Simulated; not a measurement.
# Electron–phonon scattering in NbC (Fm-3m), part 2 of 3

The plan: relax NbC (Fm-3m), check its phonons, and, if the lattice is stable, compute its Eliashberg function and ρ(T).

DFT PBE, scalar-relativistic, plane waves, PAW; PAW set soft_1.

So far. Step 2 (Relaxation): The largest force is now zero by symmetry and the largest stress component 0.015 GPa, small enough for phonons. The relaxed cell has a = 4.485 Å (conventional setting).

## Step 3: Electron–phonon run: q 3×3×3, k 9×9×9, scattering 12×12×12

Phonons, couplings and the Boltzmann equation in one run.

input.yaml reads:

```yaml
crystal:
  lattice:
    - [0.0, 2.2427192543, 2.2427192543]
    - [2.2427192543, 0.0, 2.2427192543]
    - [2.2427192543, 2.2427192543, 0.0]
  atoms:
    - { symbol: Nb, position: [0.0, 0.0, 0.0] }
    - { symbol: C, position: [0.5, 0.5, 0.5] }
kpoints:
  mp_grid: { grid: [9, 9, 9] }
hamiltonian:
  xc: pbe
  pseudopotentials: { kind: paw, paw: { folder: soft_1 } }
scf:
  occupations: { method: methfessel_paxton, width: 0.2 }
output:
  eigenvalues: true
phonons:
  method: dfpt
  qmesh: [3, 3, 3]
  temperatures: { t_max: 1000, t_step: 50 }
  qpath:
    path:
      - [[0.0, 0.0, 0.0], [0.5, 0.0, 0.5], [0.625, 0.25, 0.625]]
      - [[0.375, 0.375, 0.75], [0.0, 0.0, 0.0], [0.5, 0.5, 0.5], [0.5, 0.25, 0.75], [0.5, 0.0, 0.5]]
    npoints: 6
  electrical_resistivity:
    mesh: [12, 12, 12]
    temperatures: [20.0, 50.0, 80.0, 100.0, 150.0, 200.0, 273.0, 300.0, 400.0, 500.0, 600.0, 800.0]
  superconductivity: { mesh: [12, 12, 12] }
```

Launch:

```bash
$ dft run input.yaml --threads 16 --pin off --max-ram 92160MiB --backend cuda --events-out ev --progress --plain --runs-dir out --max-vram 78GiB
```

Numbers of over 12 decimals in the logs are rounded to 6 here.

What it wrote:

```text
[...]
Crystal: 2 atoms, lattice volume = 22.561 Å³
Basis set: ecut = 420 eV, 459 PW (Γ), exchange–correlation on 48×48×48 points (8 copies of the dense FFT grid, shifted against one another)
Bands: 13, of which v1, the nominal top of the filled ones, is band 9 counted from 1 (8 counted from 0)
Symmetry: 48 space group operations
k-points: 35 of 729
[...]
SCF iter   1: F=—  HF=-4806.629772 eV  |F-HF|=—  |Δ(HF+E_count)|=         —  Δρ=1.65e-1  dr2=9.09e0  ethr=3.10e-3  ⟨swp⟩=5.1  Hψ=4995  notcnv=0
automatic band count: the SCF goes on with 17 bands, as 13 were too few: they end inside the smearing window of the response
[...]
SCF iter   2: F=—  HF=-4804.747866 eV  |F-HF|=—  |Δ(HF+E_count)|=    1.88e0  S|Δr|=    0.00e0  Δρ=7.57e-2  dr2=1.84e0  ethr=3.10e-3  ⟨swp⟩=2.9  Hψ=1306  notcnv=0  defer=104
[...]
SCF iter   9: F=-4804.338232 eV  HF=-4804.338232 eV  |F-HF|=1.82e-12  |Δ(HF+E_count)|=  2.20e-10  S|Δr|=    0.00e0  Δρ=6.63e-8  dr2=1.22e-12  ethr=1.00e-12  ⟨swp⟩=6.6  Hψ=2779  notcnv=0
SCF 1 converged in 9 iterations: F = -4804.338232 eV  dr2 = 1.22e-12
[...]
phonons: the bands overlap, so this run is a metal and interpolates without the dipole-dipole term. If the crystal is really an insulator or semiconductor, its LO-TO splitting is missing
[...]
NSCF: frozen V_eff on 35 k-points, pencils in batches of 32, up to order 68
[...]
NSCF: frozen V_eff on 35 k-points
[...]
DFPT response loops at q = (0, 0, 0) (fractional): preconditioner auto → Kerker (q_TF=auto, 2.603 Å⁻¹) (partly filled bands, converged f_vac=0.000); β = 1.00, the filter's whole step (`scf.mixing.beta` (0.50) is not read by the response loops under this deck's `scf.mixing.preconditioner`; to damp them name `kerker` or `kerker_dos`, under which they read `scf.mixing.beta`, and type it under 1.00, their step now; both keys bind the ground state too); Anderson in place of MSR1; while a model of the screening serves, it and β = 1 on shorter waves in the place of filter and β
[...]
Bands: 17, of which v1, the nominal top of the filled ones, is band 9 counted from 1 (8 counted from 0)
[...]
SCF iter   1: F=—  HF=-4806.629772 eV  |F-HF|=—  |Δ(HF+E_count)|=         —  Δρ=1.65e-1  dr2=9.09e0  ethr=3.10e-3  ⟨swp⟩=5.1  Hψ=2811  notcnv=0
[...]
SCF 2 converged in 9 iterations: F = -4804.338232 eV  dr2 = 1.24e-12
[...]
SCF converged after 9 iterations
[...]
mean free path at 100 K (of a tensor a third of its trace): 23.3 nm by what each carries, 19.7 by the Fermi surface alone
  Hall coefficient in a weak field at 100 K (a third of the trace): (none: it, or that of a finer mesh, parts from a neighbouring mesh's by over half of the finer one's) (as a tensor it moves by 113.1 % between the two finest meshes); by each state's relaxation time: -6.986e-11 m³/C; by a constant relaxation time: -8.715e-11 m³/C
[...]
the resistivity times a path that all electrons share, by the Fermi surface of the deck's mesh alone (a third of the trace): 7.322e-16 Ω·m²
  not converged in the mesh (λ; λ_tr; the resistivity at 20 K by 17.01 %; the resistivity at 50 K by 5.67 %; the resistivity at 80 K by 5.50 %; the resistivity at 100 K by 5.41 %; the resistivity at 150 K by 5.24 %; the resistivity at 200 K by 5.00 %; the resistivity at 273 K by 4.72 %; the resistivity at 300 K by 4.65 %; the resistivity at 400 K by 4.61 %; the resistivity at 500 K by 4.80 %; the resistivity at 600 K [...]
  vibrations of 27 cells: unjudged by the run; compare a larger repeat
  the changes of the potential over all sites missed a rigid shift's by 0.00 % (the site terms' by 0.00 %)
  at the force constants' own smearing the fine mesh and the k-points of their solves give squared frequencies that differ by 80.0 % of the larger at the most, at (0, 0.3333, 0.3333)
--- Superconductivity: potentials and phonons of a 3×3×3 supercell ---
           mesh         λ    ħω_log (meV)  μ* declared at (meV)
       12×12×12    0.8514          26.544               38.159
          6×6×6    0.7294          26.369               37.576
          3×3×3    0.6074          25.165               35.122
  λ by the species' shares of the modes' patterns: Nb 0.6560, C 0.1953
  with the Fermi level up to 79.7 meV (the hardest mode) off, states and modes as they are: density of states 0.3560 to 0.3874 /eV of one spin and cell, λ 0.8279 to 0.8832
  transition temperature on the deck's mesh (K), isotropic and anisotropic, restricted to the Fermi surface (FSR) and over the full bandwidth (FBW), and the last with the density of states resolved in a narrower window:
        μ*   McMillan   Allen–Dynes      iso. FSR      iso. FBW    aniso. FSR    aniso. FBW  narrow window
      0.08     18.305        19.478        17.868        17.898        18.324        18.325         18.330
      0.10     16.308        17.249        15.536        15.558        15.989        15.988         15.992
      0.12     14.377        15.128        13.376        13.392        13.825        13.821         13.825
      0.13     13.439        14.109        12.361        12.375        12.807        12.803         12.806
      0.14     12.521        13.119        11.391        11.403        11.832        11.828         11.832
      0.16     10.755        11.226         9.584         9.593        10.015        10.012         10.014
      0.20      7.539         7.821         6.511         6.516         6.910         6.909          6.910
  isotope coefficients −∂ln Tc/∂ln M under μ* = 0.13, the force constants as they are, of the isotropic transitions restricted to the Fermi surface and over the full bandwidth: Nb 0.426 and 0.427, C 0.006 and 0.006
  gaps at the Fermi level over the full bandwidth under μ* = 0.1, 3.997 K: 1.734 to 3.025 meV
[...]
not converged in the mesh (λ, the transition temperature): between neighbouring meshes, the two finest first, λ moves by 14.32 % and 16.73 % and the anisotropic transition temperature over the full bandwidth at μ* = 0.13 by 31.22 % and 41.80 %; converged means that the two finest part by at most 2.00 % and 5.00 %
  vibrations of 27 cells: unjudged by the run; compare a larger repeat
[...]
```

Run time: 11 s. Hardware: 1 × NVIDIA GB200 with 16 threads of Arm Neoverse V2, shared host; peak memory 2.1 GiB; 76 s of CPU time.

This step gave:

| Quantity | Value |
| --- | --- |
| zero-point energy | 0.1341 eV/cell |
| share of imaginary modes in the plain interpolation between solved wavevectors | 0 |
| highest frequency, solved or plainly interpolated | 663.9 cm⁻¹ |
| Debye temperature (second moment) | 766 K |
| resistivity at 300 K | 20.8 μΩ cm |
| coupling constant λ | 0.8514 |
| density of states at the Fermi level | 0.3688 states/eV a spin and cell |
| log mean phonon energy ħω_log | 26.54 meV |
| transport coupling constant λ_tr | 1.109, 1.109, 1.109 (xx, yy, zz) |
| Drude plasma energy | 7.334, 7.334, 7.334 eV (xx, yy, zz) |
| resistivity times mean free path | 7.322, 7.322, 7.322 × 10⁻¹⁶ Ω m² (xx, yy, zz) |
| second-moment phonon energy ħω₂ | 38.16 meV |
| coupling λ by branch | 0.283, 0.213, 0.163, 0.0651, 0.0574, 0.0697 (branches by rank of frequency) |

The Eliashberg function α²F has structure finer than the step of the table below, so its rows give means over 2.5 meV, whole bins alone (the curve runs from 0.311 to 79.4 meV). Peaks (meV: height): α²F 21.48: 0.588, 25.84: 0.758, 66.93: 0.665, 70.66: 1.19, 73.16: 0.596; α²F tr 21.48: 0.817, 25.84: 0.910, 70.66: 1.45, 73.16: 0.667.

Eliashberg function α²F against phonon energy; means over each step:

| phonon energy (meV) | α²F | α²F tr |
| --- | --- | --- |
| 2.5 | 6.5e-6 | 0 |
| 5.0 | 1.6e-4 | 2.6e-5 |
| 7.5 | 9.7e-4 | 2.6e-4 |
| 10.0 | 0.00227 | 7.5e-4 |
| 12.5 | 0.0267 | 0.0379 |
| 15.0 | 0.256 | 0.379 |
| 17.5 | 0.522 | 0.770 |
| 20.0 | 0.523 | 0.765 |
| 22.5 | 0.464 | 0.625 |
| 25.0 | 0.540 | 0.652 |
| 27.5 | 0.390 | 0.444 |
| 30.0 | 0.00323 | 0.00322 |
| 32.5 | 0 | 0 |
| 35.0 | 0 | 0 |
| 37.5 | 0 | 0 |
| 40.0 | 0 | 0 |
| 42.5 | 0 | 0 |
| 45.0 | 0 | 0 |
| 47.5 | 0 | 0 |
| 50.0 | 0 | 0 |
| 52.5 | 0 | 0 |
| 55.0 | 0 | 0 |
| 57.5 | 0 | 0 |
| 60.0 | 0 | 0 |
| 62.5 | 0 | 0 |
| 65.0 | 0.347 | 0.296 |
| 67.5 | 0.590 | 0.565 |
| 70.0 | 0.738 | 0.829 |
| 72.5 | 0.431 | 0.494 |
| 75.0 | 0.444 | 0.527 |
| 77.5 | 0.143 | 0.197 |

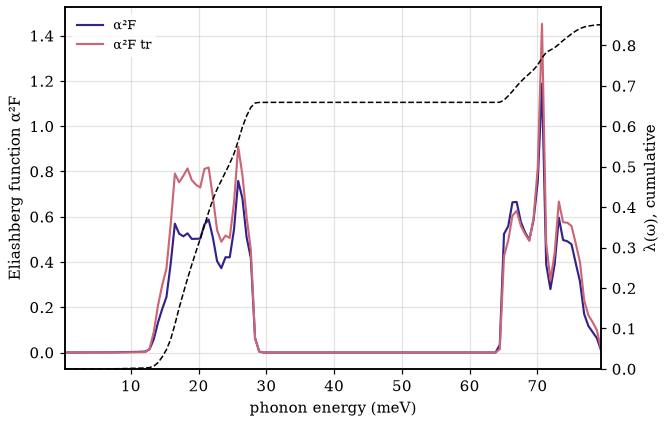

Eliashberg function α²F, plotted against phonon energy. The dashed line is the running λ.

The run reports squared frequencies that differ by up to 80 % between the solve mesh and the fine mesh. By its own test the run is not converged in the mesh. λ = 0.851 and 20.8 μΩ cm at 300 K. By the run's own test λ moves by 14 % between its two finest scattering meshes.

## Step 4: Resistivity: q 4×4×4, k 12×12×12, scattering 16×16×16

The next rung changes the q mesh, which sets the reach of the force constants and couplings; the k mesh of the density and its response; the scattering mesh, which samples the Fermi surface.

input.yaml, the sections that differ from step 3:

```yaml
kpoints:
  mp_grid: { grid: [12, 12, 12] }
phonons:
  method: dfpt
  qmesh: [4, 4, 4]
  temperatures: { t_max: 1000, t_step: 50 }
  qpath:
    path:
      - [[0.0, 0.0, 0.0], [0.5, 0.0, 0.5], [0.625, 0.25, 0.625]]
      - [[0.375, 0.375, 0.75], [0.0, 0.0, 0.0], [0.5, 0.5, 0.5], [0.5, 0.25, 0.75], [0.5, 0.0, 0.5]]
    npoints: 6
  electrical_resistivity:
    mesh: [16, 16, 16]
    temperatures: [20.0, 50.0, 80.0, 100.0, 150.0, 200.0, 273.0, 300.0, 400.0, 500.0, 600.0, 800.0]
  superconductivity: { mesh: [16, 16, 16] }
# crystal, hamiltonian, scf, output: as in step 3
```

What it wrote:

```text
[the first part of the log is left out]
  E_xc         = -214.038566
  E_vxc        = -260.393692  (∫ρ·V_xc dr)
  E_paw        = -3180.956754  (= ΣΔE_a)
  E_vpaw       = -123.759370  (= ΣTr[D̂ρ^β])
  E_aug_tail   = 0.000052  (compensation charges beyond the density's cutoff)
  E_ewald      = -1543.407141
  E_smearing   = -0.005177  (= −TS)
  E_closure    = 0.000000  (closes the sum)
  Σ components = -4804.341513   (vs F -4804.341513, Δ=0.00e0)
--- Band table (eV; the first three rows and the last of 72) ---
  k-point 0: bands = ["-37.1617", "-12.8858", "-12.8858", "-12.8858", "5.2122", "17.3024", "17.3024", "17.3024", "18.3742", "18.3742", "18.3742", "18.9396", "18.9396", "26.0835", "28.5433", "40.5977", "40.5977"]
  k-point 1: bands = ["-37.1549", "-12.9435", "-12.8911", "-12.8911", "5.3847", "16.5704", "16.9088", "16.9088", "17.7631", "17.7631", "18.7685", "20.2867", "20.2867", "26.4059", "28.9564", "39.2838", "39.8428"]
  k-point 2: bands = ["-37.1363", "-13.0984", "-12.9057", "-12.9057", "5.8748", "15.3021", "15.7851", "15.7851", "18.1271", "18.1271", "19.2389", "22.0365", "22.0365", "27.1325", "29.9832", "37.3612", "37.9161"]
  k-point 71: bands = ["-37.0253", "-13.3823", "-13.3823", "-13.1779", "7.3419", "13.9980", "14.2382", "14.2382", "20.1082", "20.1082", "21.7775", "23.7146", "23.8773", "31.4677", "31.4677", "32.0383", "35.2478"]
--- Phonons (Γ-DFPT): 2 representative perturbations + reference (Σ response iterations 10) ---
  ASR residual: 1.702e-4 → 0.000e0 eV/Å²; symmetrization residual: 2.141e-12 eV/Å²
  ASR residual per site (eV/Å²): 1.70e-4 1.49e-5
  Γ frequencies (cm⁻¹): 0.00 0.00 0.00 519.29 519.29 519.29
--- Phonons (arbitrary-q DFPT): 8 irreducible q on the 4×4×4 mesh ---
  q = [0.0000, 0.0000, 0.0000] (star 1, of the zone-centre solve; hermiticity 3.93e-13, symmetrization 4.36e-14): -0.00 0.00 0.00 519.29 519.29 519.29
  q = [0.0000, 0.0000, 0.2500] (star 8, 2 solved perturbations in 936 linear systems a pass and spin channel, the states on 364 of 1728 k-point pairs; hermiticity 6.91e-13, symmetrization 8.05e-14): 135.48 135.48 215.52 543.34 543.34 600.55
  q = [0.0000, 0.0000, -0.5000] (star 4, 2 solved perturbations in 476 linear systems a pass and spin channel, the states on 189 of 1728 k-point pairs; hermiticity 1.26e-14, symmetrization 3.61e-14): -18.75 65.97 65.97 569.95 569.95 620.73
  q = [0.0000, 0.2500, 0.2500] (star 6, 4 solved perturbations in 804 linear systems a pass and spin channel, the states on 294 of 1728 k-point pairs; hermiticity 6.63e-13, symmetrization 2.94e-14): 150.83 150.83 190.01 513.79 513.79 604.74
  q = [0.0000, 0.2500, -0.5000] (star 24, 4 solved perturbations in 2664 linear systems a pass and spin channel, the states on 936 of 1728 k-point pairs; hermiticity 3.98e-13, symmetrization 3.92e-14): 169.93 185.92 216.88 548.46 567.69 583.58
  q = [0.0000, 0.2500, -0.2500] (star 12, 4 solved perturbations in 1446 linear systems a pass and spin channel, the states on 510 of 1728 k-point pairs; hermiticity 3.76e-13, symmetrization 4.69e-14): 123.46 137.37 192.81 518.72 570.28 602.67
  q = [0.0000, -0.5000, -0.5000] (star 3, 4 solved perturbations in 443 linear systems a pass and spin channel, the states on 163 of 1728 k-point pairs; hermiticity 1.04e-13, symmetrization 3.43e-14): 193.71 193.71 228.99 529.11 529.11 569.85
  q = [0.2500, -0.5000, -0.2500] (star 6, 4 solved perturbations in 772 linear systems a pass and spin channel, the states on 262 of 1728 k-point pairs; hermiticity 6.28e-13, symmetrization 6.79e-14): 165.75 215.94 215.94 530.45 530.45 573.60
  sum rule: each row above includes the acoustic sum rule's correction from the zone centre's row sums; it moved no ω² by more than (0.71 cm⁻¹)²
  mesh force constants: q→R imaginary residual 2.41e-18; ASR residual 1.702e-4 → 0.000e0 eV/Å²; symmetrization residual 3.997e-15 eV/Å²
  interpolated dispersion: 38 rows × 6 modes
  density of states and harmonic sums: on the 24×24×24 q-mesh, interpolated from the force constants of a 4×4×4 supercell (no non-analytic term)
  largest difference from the sums on the solved wave vectors: F 1.66e-2 eV, S 2.60e-5 and C_V 9.38e-6 eV/K
  zero-point energy: 0.135918 eV/cell   skipped modes (ω ≤ 0): 4, of them read as no rigid motion or as one in doubt: 1 (2.894e-4 modes/cell left out, lowest -18.75 cm⁻¹)   left out of the sums: 8.44e-5 of the cell's modes: C_V's classical limit lies that fraction below 3 k_B per atom; for a crystal, a wire or a layer, F and S can be off by more, and a phonons.interpolated_qmesh denser along its periods is the remedy for the sampling
```

The job ended after 3.1 s (1 × NVIDIA GB200 with 16 threads; peak memory 1.3 GiB).

The run ended with an error.

The program's message: “electrical resistivity: the mode of lowest frequency at the wavevector [0.0000, 0.0000, -0.5000] is imaginary, -18.75 cm⁻¹ (written negative): the force constants describe an unstable lattice; relax t …”

The run stops because a mode is imaginary on the scattering mesh, where no scattering rate is defined; denser k meshes, other smearings and, between solved wavevectors, finer q meshes show whether the instability is real.

## Step 5: Resistivity: q 4×4×4, k 12×12×12, scattering 20×20×20

The next rung changes the scattering mesh, which samples the Fermi surface.

Edit input.yaml of step 4 so:

```diff
@@ -27,4 +27,4 @@
   electrical_resistivity:
-    mesh: [16, 16, 16]
+    mesh: [20, 20, 20]
     temperatures: [20.0, 50.0, 80.0, 100.0, 150.0, 200.0, 273.0, 300.0, 400.0, 500.0, 600.0, 800.0]
-  superconductivity: { mesh: [16, 16, 16] }
+  superconductivity: { mesh: [20, 20, 20] }
```

What it wrote:

```text
[the first part of the log is left out]
  E_xc         = -214.038566
  E_vxc        = -260.393692  (∫ρ·V_xc dr)
  E_paw        = -3180.956754  (= ΣΔE_a)
  E_vpaw       = -123.759370  (= ΣTr[D̂ρ^β])
  E_aug_tail   = 0.000052  (compensation charges beyond the density's cutoff)
  E_ewald      = -1543.407141
  E_smearing   = -0.005177  (= −TS)
  E_closure    = 0.000000  (closes the sum)
  Σ components = -4804.341513   (vs F -4804.341513, Δ=0.00e0)
--- Band table (eV; the first three rows and the last of 72) ---
  k-point 0: bands = ["-37.1617", "-12.8858", "-12.8858", "-12.8858", "5.2122", "17.3024", "17.3024", "17.3024", "18.3742", "18.3742", "18.3742", "18.9396", "18.9396", "26.0835", "28.5433", "40.5977", "40.5977"]
  k-point 1: bands = ["-37.1549", "-12.9435", "-12.8911", "-12.8911", "5.3847", "16.5704", "16.9088", "16.9088", "17.7631", "17.7631", "18.7685", "20.2867", "20.2867", "26.4059", "28.9564", "39.2838", "39.8428"]
  k-point 2: bands = ["-37.1363", "-13.0984", "-12.9057", "-12.9057", "5.8748", "15.3021", "15.7851", "15.7851", "18.1271", "18.1271", "19.2389", "22.0365", "22.0365", "27.1325", "29.9832", "37.3612", "37.9161"]
  k-point 71: bands = ["-37.0253", "-13.3823", "-13.3823", "-13.1779", "7.3419", "13.9980", "14.2382", "14.2382", "20.1082", "20.1082", "21.7775", "23.7146", "23.8773", "31.4677", "31.4677", "32.0383", "35.2478"]
--- Phonons (Γ-DFPT): 2 representative perturbations + reference (Σ response iterations 10) ---
  ASR residual: 1.702e-4 → 0.000e0 eV/Å²; symmetrization residual: 2.141e-12 eV/Å²
  ASR residual per site (eV/Å²): 1.70e-4 1.49e-5
  Γ frequencies (cm⁻¹): 0.00 0.00 0.00 519.29 519.29 519.29
--- Phonons (arbitrary-q DFPT): 8 irreducible q on the 4×4×4 mesh ---
  q = [0.0000, 0.0000, 0.0000] (star 1, of the zone-centre solve; hermiticity 3.93e-13, symmetrization 4.36e-14): -0.00 0.00 0.00 519.29 519.29 519.29
  q = [0.0000, 0.0000, 0.2500] (star 8, 2 solved perturbations in 936 linear systems a pass and spin channel, the states on 364 of 1728 k-point pairs; hermiticity 6.91e-13, symmetrization 8.05e-14): 135.48 135.48 215.52 543.34 543.34 600.55
  q = [0.0000, 0.0000, -0.5000] (star 4, 2 solved perturbations in 476 linear systems a pass and spin channel, the states on 189 of 1728 k-point pairs; hermiticity 1.26e-14, symmetrization 3.61e-14): -18.75 65.97 65.97 569.95 569.95 620.73
  q = [0.0000, 0.2500, 0.2500] (star 6, 4 solved perturbations in 804 linear systems a pass and spin channel, the states on 294 of 1728 k-point pairs; hermiticity 6.63e-13, symmetrization 2.94e-14): 150.83 150.83 190.01 513.79 513.79 604.74
  q = [0.0000, 0.2500, -0.5000] (star 24, 4 solved perturbations in 2664 linear systems a pass and spin channel, the states on 936 of 1728 k-point pairs; hermiticity 3.98e-13, symmetrization 3.92e-14): 169.93 185.92 216.88 548.46 567.69 583.58
  q = [0.0000, 0.2500, -0.2500] (star 12, 4 solved perturbations in 1446 linear systems a pass and spin channel, the states on 510 of 1728 k-point pairs; hermiticity 3.76e-13, symmetrization 4.69e-14): 123.46 137.37 192.81 518.72 570.28 602.67
  q = [0.0000, -0.5000, -0.5000] (star 3, 4 solved perturbations in 443 linear systems a pass and spin channel, the states on 163 of 1728 k-point pairs; hermiticity 1.04e-13, symmetrization 3.43e-14): 193.71 193.71 228.99 529.11 529.11 569.85
  q = [0.2500, -0.5000, -0.2500] (star 6, 4 solved perturbations in 772 linear systems a pass and spin channel, the states on 262 of 1728 k-point pairs; hermiticity 6.28e-13, symmetrization 6.79e-14): 165.75 215.94 215.94 530.45 530.45 573.60
  sum rule: each row above includes the acoustic sum rule's correction from the zone centre's row sums; it moved no ω² by more than (0.71 cm⁻¹)²
  mesh force constants: q→R imaginary residual 2.41e-18; ASR residual 1.702e-4 → 0.000e0 eV/Å²; symmetrization residual 3.997e-15 eV/Å²
  interpolated dispersion: 38 rows × 6 modes
  density of states and harmonic sums: on the 24×24×24 q-mesh, interpolated from the force constants of a 4×4×4 supercell (no non-analytic term)
  largest difference from the sums on the solved wave vectors: F 1.66e-2 eV, S 2.60e-5 and C_V 9.38e-6 eV/K
  zero-point energy: 0.135918 eV/cell   skipped modes (ω ≤ 0): 4, of them read as no rigid motion or as one in doubt: 1 (2.894e-4 modes/cell left out, lowest -18.75 cm⁻¹)   left out of the sums: 8.44e-5 of the cell's modes: C_V's classical limit lies that fraction below 3 k_B per atom; for a crystal, a wire or a layer, F and S can be off by more, and a phonons.interpolated_qmesh denser along its periods is the remedy for the sampling
```

Run time: 3.1 s. Hardware: 1 × NVIDIA GB200 with 16 threads; peak memory 1.4 GiB.

The run ended with an error.

The program's message: “electrical resistivity: the mode of lowest frequency at the wavevector [0.0000, 0.0000, -0.5000] is imaginary, -18.75 cm⁻¹ (written negative): the force constants describe an unstable lattice; relax t …”

The run stops because a mode is imaginary on the scattering mesh, where no scattering rate is defined; denser k meshes, other smearings and, between solved wavevectors, finer q meshes show whether the instability is real.

[end of part 2 of 3]

[Logs are printed without paths, hosts, clocks, repeated set-up lines and the standing remarks that a program may print on its own settings, such as how far it seeks lower states.]

[Hosts, paths, dates, database ids (printed as entryN), source tags and the programs' standing remarks are cut or masked in the printed files.]
